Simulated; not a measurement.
**C₂BrF₃: trial inputs and their diagnosis**

Aim: try 3 inputs for C₂BrF₃ as typed, read how each ends, and find what has to change.

Computed with an electronic-structure code, Gaussian basis. Level: the settings change from run to run.

## Step 1: The relaxed structure

The structure was relaxed beforehand with PBE0-D4 in a triple-zeta def2 set.

SMILES `FC(F)=C(F)Br`, 6 atoms, charge 0, spin multiplicity 1.

Atoms are counted from 1 here; the program's logs count them from 0.

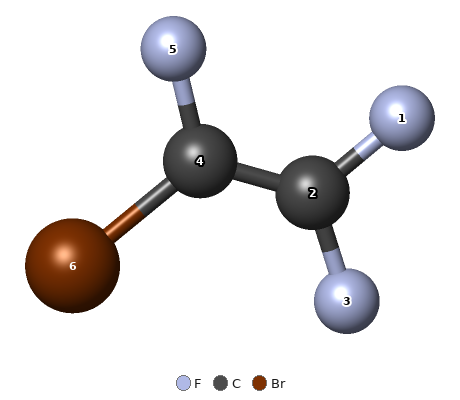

The geometry (fluorine light blue, carbon dark grey, bromine brown); atoms are numbered from 1 in the order of the file.

## Step 2: Try 1

in.yaml reads:

```yaml
crystal:
  periodic: [false, false, false]
  atoms:
    - {symbol: F, position_ang: [0.659718, -1.722538, 0.048085]}
    - {symbol: C, position_ang: [-0.135541, -0.686761, 0.133383]}
    - {symbol: F, position_ang: [-1.334437, -1.012159, 0.537338]}
    - {symbol: C, position_ang: [0.243299, 0.547536, -0.159407]}
    - {symbol: F, position_ang: [1.482130, 0.786435, -0.562604]}
    - {symbol: Br, position_ang: [-0.872969, 2.023486, -0.042895]}
basis:
  gaussian: {orbitals: aug-cc-pVDZ}
hamiltonian: {xc: {name: CCSD(T)}}
output: {forces: true}
```

The run is started by

```console
> dft run in.yaml --threads 4 --pin off --events-out ev --progress --plain --max-ram 10444MiB
```

What it wrote:

```text
Error: YAML parse error: error: line 12 column 19: hamiltonian.xc: no functional is named "CCSD(T)"; the names, which are not case-sensitive, are SVWN5, SPW92, PBE, PBE0, PBEsol, revPBE, revPBE0, RPBE, rPW86-PBE, HSE06, wPBEh, LC-wPBE, HISS, HF, BLYP, B3LYP, B3LYP5, BHLYP, CAM-B3LYP, r2SCAN, r2SCANh, r2SCAN0, r2SCAN50, B97, wB97, wB97X, wB97X-V, B97M-V, wB97M-V, B2PLYP, B2GP-PLYP, PBE0-DH, PBE-QIDH
  --> <input>:12:19
   |
10 | basis:
11 |   gaussian: {orbitals: aug-cc-pVDZ}
12 | hamiltonian: {xc: {name: CCSD(T)}}
   |                   ^ hamiltonian.xc: no functional is named "CCSD(T)"; the names, which are not case-sensitive, are SVWN5, SPW92, PBE, PBE0, PBEsol, revPBE, revPBE0, RPBE, rPW86-PBE, HSE06, wPBEh, LC-wPBE, HISS, HF, BLYP, B3LYP, B3LYP5, BHLYP, CAM-B3LYP, r2SCAN, r2SCANh, r2SCAN0, r2SCAN50, B97, wB97, wB97X, wB97X-V, B97M-V, wB97M-V, B2PLYP, B2GP-PLYP, PBE0-DH, PBE-QIDH
13 | output: {forces: true}
   |
```

Wall time 0.05 s (4 threads of Intel Xeon at 2.60GHz, shared host).

**Diagnosis.** Refused before any calculation. The method's name isn't one that the program takes here. Fix: set xc to hf, put the coupled-cluster method under correlation, and drop any dispersion key.

## Step 3: Try 2

in.yaml reads:

```yaml
crystal:
  periodic: [false, false, false]
  atoms:
    - {symbol: F, position_ang: [0.659718, -1.722538, 0.048085]}
    - {symbol: C, position_ang: [-0.135541, -0.686761, 0.133383]}
    - {symbol: F, position_ang: [-1.334437, -1.012159, 0.537338]}
    - {symbol: C, position_ang: [0.243299, 0.547536, -0.159407]}
    - {symbol: F, position_ang: [1.482130, 0.786435, -0.562604]}
    - {symbol: Br, position_ang: [-0.872969, 2.023486, -0.042895]}
basis:
  gaussian: {orbitals: "6-31G*", final_grid: {core_spheres: 1, valence_spheres: 1, degree: 5}}
total_charge: 1
magnetization: {spin_polarized: true, initial_magnetization: 1}
hamiltonian: {xc: {name: wB97M-V}}
accuracy: high
scf: {lower_state_search: light}
output: {forces: true}
```

Launched as before.

What it wrote, shortened:

```text
Functional definition: wB97M-V
  name "wB97M-V"
  cite "Mardirossian & Head-Gordon, J. Chem. Phys. 144, 214110 (2016) doi:10.1063/1.4952647"
  cite "Becke, J. Chem. Phys. 107, 8554 (1997) doi:10.1063/1.475007"
  cite "Vydrov & Van Voorhis, J. Chem. Phys. 133, 244103 (2010) doi:10.1063/1.3521275"
  # Of w^i u^j: cxij and so on, Table III.
[...]
  gx(w, u) = 1 - cx + cx01*u + cx10*w
  gss(w, u) = css00 + css04*u^4 + css10*w + css20*w^2 + css43*w^4*u^3
  gos(w, u) = cos00 + cos10*w + (cos20 + cos21*u)*w^2 + (cos60 + cos61*u)*w^6
[...]
      + integral(e_c_pw_mod_opposite_spin*gos(b97_w_opposite, b97_u_opposite)) + vv10(b, c)
2204 factors; integrals over basis functions are off by at most 4.2e-9 eV
331 factors; integrals over basis functions are off by at most 2.2e-9 eV
[...]
mean field -80245.43497883 eV, -2948.9653431625 hartree, gradient 5.7e-8 eV, S^2 0.753009; 0 other end points of the search recorded, 0 dependent functions left out
[...]
reference -80245.43499166 eV, -2948.9653436339 hartree; 37, 36 occupied and 73, 74 virtual orbitals, 2204 factors
Total energy: -80245.43499166 eV, -2948.9653436339 hartree
Atom 0 at     0.659718    -1.722538     0.048085 Å, force    -4.412195     6.629814     0.344402 eV/Å
Atom 1 at    -0.135541    -0.686761     0.133383 Å, force    -0.489122     3.087455    -0.305467 eV/Å
Atom 2 at    -1.334437    -1.012159     0.537338 Å, force     9.016098     2.965752    -3.113558 eV/Å
Atom 3 at     0.243299     0.547536    -0.159407 Å, force     5.545457   -10.849341    -0.065153 eV/Å
Atom 4 at     1.482130     0.786435    -0.562604 Å, force    -8.902587    -2.397580     2.996798 eV/Å
Atom 5 at    -0.872969     2.023486    -0.042895 Å, force    -0.757651     0.563900     0.142978 eV/Å
Dipole moment:     0.064991    -0.263378     0.019114 e Å
```

Run time: 33 s. Hardware: 4 threads of Intel Xeon at 2.60GHz, shared host; peak memory 0.76 GiB.

What is wrong: It ended without an error, which proves nothing about the input. The integration grid is far too coarse. It also asks for charge 1 and multiplicity 2, another species or state than the molecule above. Its energy carries the error of the grid. Cure: drop final_grid and take the default grid, and set charge and spin to those of the species named.

## Step 4: Try 3

in.yaml reads:

```yaml
crystal:
  periodic: [false, false, false]
  atoms:
    - {symbol: F, position_ang: [0.659718, -1.722538, 0.048085]}
    - {symbol: C, position_ang: [-0.135541, -0.686761, 0.133383]}
    - {symbol: D, position_ang: [-1.334437, -1.012159, 0.537338]}
    - {symbol: C, position_ang: [0.243299, 0.547536, -0.159407]}
    - {symbol: F, position_ang: [1.482130, 0.786435, -0.562604]}
    - {symbol: Br, position_ang: [-0.872969, 2.023486, -0.042895]}
basis:
  gaussian: {orbitals: def2-SVPD}
magnetization: {spin_polarized: true, initial_magnetization: 0}
hamiltonian: {xc: {name: r2SCANh}, dispersion: d3bjatm}
output: {forces: true}
```

The command is unchanged.

What it wrote:

```text
Error: YAML parse error: error: line 6 column 16: `D` is not an element symbol (H … Og, case-exact)
 --> <input>:6:16
  |
4 |     - {symbol: F, position_ang: [0.659718, -1.722538, 0.048085]}
5 |     - {symbol: C, position_ang: [-0.135541, -0.686761, 0.133383]}
6 |     - {symbol: D, position_ang: [-1.334437, -1.012159, 0.537338]}
  |                ^ `D` is not an element symbol (H … Og, case-exact)
7 |     - {symbol: C, position_ang: [0.243299, 0.547536, -0.159407]}
8 |     - {symbol: F, position_ang: [1.482130, 0.786435, -0.562604]}
  |
```

Run time: 0.05 s. Hardware: 4 threads of Intel Xeon at 2.60GHz, shared host.

Diagnosis: Refused before any calculation. An element symbol is wrong. To mend it, correct the symbol.

## Step 5: How the tries ended

| try | level | ended | cause | time |
| --- | --- | --- | --- | --- |
| 1 | CCSD(T)/aug-cc-pVDZ | refused | the method's name isn't one that the program takes here | 0.05 s |
| 2 | wB97M-V/6-31G* | converged | the integration grid is far too coarse | 33 s |
| 3 | r2SCANh/def2-SVPD | refused | an element symbol is wrong | 0.05 s |

2 refused, 1 converged. A refusal costs next to no computing time. The dangerous case is the input that converges on a wrong geometry, charge, spin, basis or grid: often only a look at the input shows it.
